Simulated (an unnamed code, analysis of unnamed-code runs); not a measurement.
# Migration in AlGaN2 (P3m1): V_Al hop (3.1 Å), charge −3, part 5 of 5

How high is the barrier when Al changes place in AlGaN2 (P3m1)? The case: V_Al hop (3.1 Å), charge −3, in a cell of 72 host atoms with 1 Al taken out.

unnamed code; plane-wave PAW DFT, PBEsol; nudged elastic band between two relaxed defect structures at fixed charge in a uniform background.

So far, barrier forward (eV): step 4 (nudged elastic band, charge −3, PBEsol) 2.10; step 6 (barrier from single points, PBEsol, denser k-mesh) 2.12; step 8 (barrier from single points, r2SCAN) 2.35.

## (9) Single point at the top of the path, PBEsol

A single point at the top of the band gives the levels near the gap and the populations there.

This step: plane-wave PAW DFT, PBEsol; single point of a defect supercell on a structure of the PBEsol path.

qm3.top.probe/input.yaml reads:

```yaml
crystal:
  lattice:
    - [9.44005648, 0.0, 0.0]
    - [-4.72002824, 8.17532872, 0.0]
    - [0.0, 0.0, 10.19263602]
  atoms:
    - { symbol: Al, position: [-0.00930522, -0.01019774, 0.50411454] }
    - { symbol: Ga, position: [0.21607273, 0.10013274, 0.2493553] }
    - { symbol: "N", position: [0.2199292, 0.10664063, 0.0569662] }
    - { symbol: "N", position: [-0.00491023, -0.00323021, 0.31526] }
    - { symbol: Al, position: [-0.00384447, -0.00453272, 1.00148839] }
    - { symbol: Ga, position: [0.21875875, 0.10570296, 0.74920231] }
    - { symbol: "N", position: [0.21512122, 0.09749979, 0.55862437] }
    - { symbol: "N", position: [-0.00336031, -0.00116147, 0.81648699] }
    - { symbol: Al, position: [0.01365319, 0.34582516, 0.50016631] }
    - { symbol: Ga, position: [0.22460789, 0.44327161, 0.24776855] }
    - { symbol: "N", position: [0.22266014, 0.44208661, 0.05498283] }
    - { symbol: "N", position: [0.00273661, 0.33659406, 0.3127326] }
    - { symbol: Al, position: [0.0018073, 0.33449115, 0.99675265] }
    - { symbol: Ga, position: [0.22892297, 0.44968466, 0.74018545] }
    - { symbol: "N", position: [0.2361432, 0.44040708, 0.55087638] }
    - { symbol: "N", position: [0.00415727, 0.33755288, 0.8109737] }
    - { symbol: Al, position: [0.00320817, 0.67288799, 0.50544239] }
    - { symbol: Ga, position: [0.22689611, 0.76883839, 0.26373995] }
    - { symbol: "N", position: [0.22301197, 0.77495849, 0.06378523] }
    - { symbol: "N", position: [-0.00131862, 0.66510096, 0.31563285] }
    - { symbol: Al, position: [0.00045792, 0.66798505, 1.00409155] }
    - { symbol: Ga, position: [0.2219154, 0.77526301, 0.74137624] }
    - { symbol: "N", position: [0.21657848, 0.77961067, 0.55920044] }
    - { symbol: "N", position: [0.00017619, 0.66813485, 0.81926684] }
    - { symbol: Al, position: [0.3316098, -0.01017236, 0.50419631] }
    - { symbol: Ga, position: [0.55517675, 0.11367384, 0.25044786] }
    - { symbol: "N", position: [0.55580199, 0.11260674, 0.05713577] }
    - { symbol: "N", position: [0.33374638, -0.0031692, 0.31531407] }
    - { symbol: Al, position: [0.33216274, -0.0043638, 1.00149373] }
    - { symbol: Ga, position: [0.55504794, 0.11389368, 0.74573779] }
    - { symbol: "N", position: [0.55818522, 0.12089467, 0.5546765] }
    - { symbol: "N", position: [0.33420481, -0.00093546, 0.81651136] }
    - { symbol: Al, position: [0.3205942, 0.30793809, 0.50105875] }
    - { symbol: Ga, position: [0.55093023, 0.44302553, 0.24803093] }
    - { symbol: "N", position: [0.55289747, 0.44179969, 0.05515655] }
    - { symbol: "N", position: [0.32743411, 0.32288227, 0.3123695] }
    - { symbol: Al, position: [0.33139876, 0.32974524, 0.99716457] }
    - { symbol: Ga, position: [0.55310575, 0.44929951, 0.74006935] }
    - { symbol: "N", position: [0.53740587, 0.43919509, 0.55110959] }
    - { symbol: "N", position: [0.33136872, 0.33060944, 0.81305433] }
    - { symbol: Al, position: [0.47479276, 0.62151611, 0.47091661] }
    - { symbol: Ga, position: [0.55941669, 0.78631176, 0.23752818] }
    - { symbol: "N", position: [0.55804546, 0.78235147, 0.04844699] }
    - { symbol: "N", position: [0.34730911, 0.66090472, 0.31258904] }
    - { symbol: Al, position: [0.33252201, 0.66604726, 0.99872706] }
    - { symbol: Ga, position: [0.55734423, 0.78247635, 0.74557207] }
    - { symbol: "N", position: [0.5692707, 0.80296371, 0.56638583] }
    - { symbol: "N", position: [0.3337304, 0.6667517, 0.81516001] }
    - { symbol: Al, position: [0.66941874, 0.00607993, 0.50129831] }
    - { symbol: Ga, position: [0.8907606, 0.11377898, 0.2503567] }
    - { symbol: "N", position: [0.8903701, 0.11279045, 0.05702287] }
    - { symbol: "N", position: [0.66858714, 0.00482172, 0.31191723] }
    - { symbol: Al, position: [0.6688295, 0.00470899, 0.9969604] }
    - { symbol: Ga, position: [0.89095332, 0.11390679, 0.74573167] }
    - { symbol: "N", position: [0.89629043, 0.12102017, 0.55465089] }
    - { symbol: "N", position: [0.67013084, 0.00806939, 0.81403452] }
    - { symbol: Al, position: [0.66533679, 0.34568874, 0.5002642] }
    - { symbol: Ga, position: [0.88892632, 0.44535042, 0.24969602] }
    - { symbol: "N", position: [0.88807473, 0.44248397, 0.05648354] }
    - { symbol: "N", position: [0.66645765, 0.33649145, 0.3127734] }
    - { symbol: Al, position: [0.66570069, 0.33433978, 0.99686096] }
    - { symbol: Ga, position: [0.89058138, 0.44874836, 0.74806968] }
    - { symbol: "N", position: [0.88974524, 0.44568374, 0.55654009] }
    - { symbol: "N", position: [0.66589153, 0.33732444, 0.81113285] }
    - { symbol: Ga, position: [0.87368422, 0.76849061, 0.26407926] }
    - { symbol: "N", position: [0.88535965, 0.77479928, 0.06389166] }
    - { symbol: "N", position: [0.64495814, 0.66012177, 0.31277569] }
    - { symbol: Al, position: [0.66643386, 0.66578794, 0.99880652] }
    - { symbol: Ga, position: [0.88514524, 0.77501171, 0.74128036] }
    - { symbol: "N", position: [0.89772768, 0.78016724, 0.55927843] }
    - { symbol: "N", position: [0.66497957, 0.66637943, 0.81523756] }
total_charge: -3
basis:
  ecutwfc: 420
  xc_grid: 2
hamiltonian:
  xc: pbesol
kpoints:
  mp_grid: { grid: [1, 1, 1], shift: [0.25, 0.25, 0.25] }
scf:
  occupations: { method: fixed }
  max_iter: 120
output:
  forces: true
  eigenvalues: true
  eigenstates: { localisation: true }
  populations: true
  write_density: true
  write_potential: true
  volumetric_format: npy
  elf: true
checkpoint:
  write: "../qm3.top.probe.run"
  compress: false
  write_wavefunctions: false
  write_every: 100000
```

Run with:

```console
> dft run input.yaml --threads 4 --pin off --max-ram 14131MiB --backend cpu --events-out ev --progress --plain --runs-dir out
```

Numbers of over 12 decimals in the logs are rounded to 6 here.

The log of the run:

```text
[...]
Crystal: 71 atoms, lattice volume = 786.622 Å³
Basis set: ecut = 420 eV, 15335 PW (Γ), exchange–correlation on 128×128×144 points (8 copies of the dense FFT grid, shifted against one another)
Bands: 305, of which v1, the nominal top of the filled ones, is band 234 counted from 1 (233 counted from 0)
Symmetry: 1 space group operations
[...]
k-points: 1
[...]
SCF iter   1: F=—  HF=-89958.780523 eV  |F-HF|=—  |Δ(HF+E_count)|=         —  Δρ=3.01e-2  dr2=5.66e0  ethr=1.77e-3  ⟨swp⟩=5.0  Hψ=1087  notcnv=0  defer=65
[...]
SCF iter  10: F=-89956.626808 eV  HF=-89956.626808 eV  |F-HF|=1.00e-8  |Δ(HF+E_count)|=   3.50e-7  Δρ=2.70e-6  dr2=5.87e-8  ethr=2.14e-11  ⟨swp⟩=17.0  Hψ=2706  notcnv=0
SCF 1 converged in 10 iterations: F = -89956.626808 eV  dr2 = 5.87e-8
[...]
SCF converged after 10 iterations
Free energy (F): -89956.626808 eV
[...]
[... 1 atom left out ...]
  atom  44  N     -0.01155600     0.00067993     0.00317322
  [... 1 atom left out ...]
  atom  46  Ga     0.00147037    -0.00785303     0.01295750
  atom  47  N     -0.00281020    -0.00078706    -0.00881793
  [... 1 atom left out ...]
  atom  49  Al     0.00099735    -0.00031625    -0.00951174
  [... 17 atoms left out ...]
  atom  67  N      0.00315482     0.00467637    -0.00062775
  [... 4 atoms left out ...]
  max |Σ_I F_I| component: 3.04e-5 eV/Å
--- Band table (eV) ---
[...]
--- Löwdin populations: 71 sites ---
  site symbol       q [e]
     0     Al      1.9382
     1     Ga     12.3079
  [... 12 atoms left out ...]
    14      N      5.9094
  [... 17 atoms left out ...]
    32     Al      1.9837
  [... 5 atoms left out ...]
    38      N      5.9102
  [... 1 atom left out ...]
    40     Al      1.9259
    41     Ga     12.3355
  [... 1 atom left out ...]
    43      N      5.7632
  [... 1 atom left out ...]
    45     Ga     12.2934
    46      N      5.9760
  [... 1 atom left out ...]
    48     Al      1.9341
  [... 17 atoms left out ...]
    66      N      5.7595
  [... 4 atoms left out ...]
  spilling = 0.004167 (of n_electrons = 468.000000)
[key lines of the parts left out:]
Fermi energy:    9.609447 eV
```

Wall time 28 s (4 threads of Arm Neoverse V1, shared host); peak memory 1.5 GiB.

Numbers from this step:

* free energy: -89956.6268 eV

States next to the filling edge at the first k-point, on the run's own zero (eigenstates.tsv). The participation number counts the atoms that a state is spread over, of 71; bands count from 0.

| spin | band | energy (eV) | occupation | participation | largest share on | share |
| --- | --- | --- | --- | --- | --- | --- |
| both | 228 | 7.824 | 2.00 | 33.2 | N47 | 0.06 |
| both | 229 | 8.023 | 2.00 | 15.2 | N44 | 0.14 |
| both | 230 | 8.071 | 2.00 | 24.5 | N39 | 0.10 |
| both | 231 | 8.484 | 2.00 | 8.5 | N70 | 0.25 |
| both | 232 | 8.784 | 2.00 | 5.5 | N47 | 0.37 |
| both | 233 | 9.609 | 2.00 | 4.5 | N23 | 0.31 |
| both | 234 | 12.177 | 0.00 | 57.7 | Al41 | 0.04 |
| both | 235 | 12.617 | 0.00 | 61.0 | Al41 | 0.03 |
| both | 236 | 12.683 | 0.00 | 57.9 | Al29 | 0.03 |
| both | 237 | 12.908 | 0.00 | 49.5 | Ga18 | 0.04 |
| both | 238 | 12.967 | 0.00 | 54.4 | N4 | 0.04 |

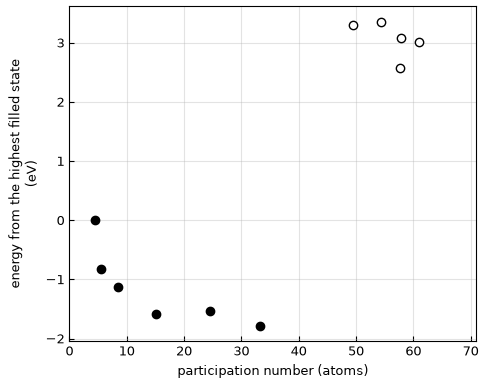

States next to the filling edge at the first k-point: energy against spread. Filled marks are occupied, open marks empty.

Under PBEsol at one point at (¼, ¼, ¼), the highest filled state is spread over 4 of 71 atoms, and the lowest empty one, 2.57 eV above it, is spread over 58 of 71 atoms.

Valence electrons by atom (Löwdin), nearest atoms first, with the excess over far atoms of the same element, which can also hold differences between inequivalent host sites (the log counts sites from 0):

| atom | distance from the centre (Å) | electrons | excess |
| --- | --- | --- | --- |
| Al41 | 0.47 | 1.926 | -0.024 |
| N47 | 1.31 | 5.976 | 0.079 |
| N67 | 2.36 | 5.760 | -0.137 |
| N44 | 2.37 | 5.763 | -0.134 |
| N15 | 2.39 | 5.909 | 0.012 |
| N39 | 2.40 | 5.910 | 0.013 |
| Ga46 | 2.68 | 12.293 | -0.013 |
| Al49 | 2.77 | 1.934 | -0.016 |

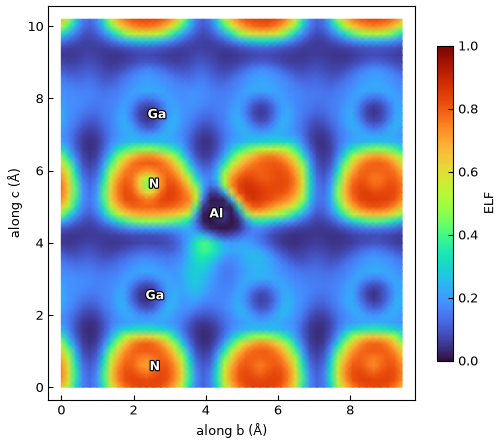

ELF in the bc plane at fractional x = 0.500, through the centre, with atoms of Ga and N and Al within 0.45 Å of it. It is the smooth field of the valence electrons, not physical close to the nuclei.

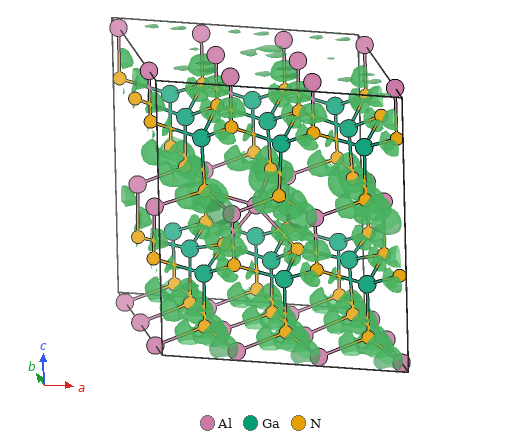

Surface of ELF = 0.82.

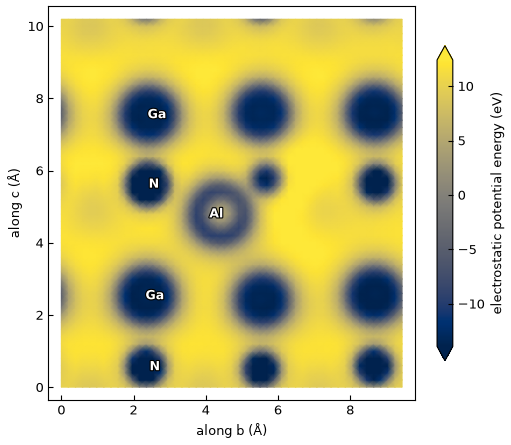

Electrostatic potential energy in the bc plane at fractional x = 0.500, through the centre, with atoms of Ga and N and Al within 0.45 Å of it. With pseudopotentials it is smooth inside the atoms' cores, unlike the true potential.

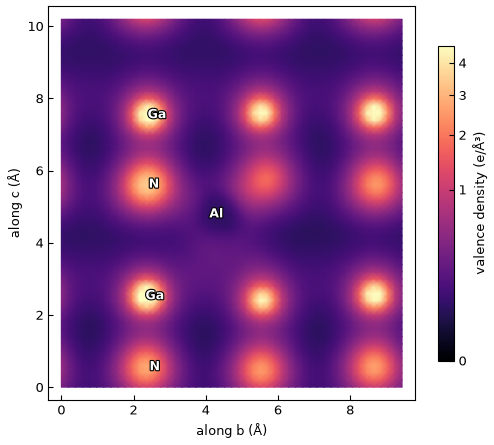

Valence density in the bc plane at fractional x = 0.500, through the centre, with atoms of Ga and N and Al within 0.45 Å of it. It is the smooth field of the valence electrons, not physical close to the nuclei. The colour scale is stretched toward low values.

The distance between the highest filled and the lowest empty level goes from 3.06 eV at the start to 2.57 eV at the top.

## (10) Results

```
barrier forward                                   : 2.10 eV
barrier backward                                  : 2.10 eV
end less start                                    : 0.00 eV
hop length                                        : 3.07 Å
band iterations, as the log counts them           : 8
barrier from single points, PBEsol, denser k-mesh : 2.12 eV
barrier from single points, r2SCAN                : 2.35 eV
```

**Reading.** The top of the band lies 2.10 eV above the start and 2.10 eV above the end, which are alike in energy and neighbours. With an assumed prefactor of 1e13 per second it gives one hop a second along this one path at about 810 K; whether such hops link up through the crystal wasn't checked. Across functionals on this path (PBEsol 2.099 and r2SCAN 2.351 eV) the forward values spread by 0.253 eV. The order of the top as a saddle was not checked for all atoms, so a bent path could be lower. No image-charge correction is applied; it largely cancels along a path if the charge stays localised alike. Keep in mind: one k-point off the zone centre stands for the whole zone.

[Logs are printed without paths, hosts, clocks, repeated set-up lines and the standing remarks that a program may print on its own settings, such as how far it seeks lower states.]

[Hosts, paths, dates, database ids (printed as entryN), source tags and the programs' standing remarks are cut or masked in the printed files.]
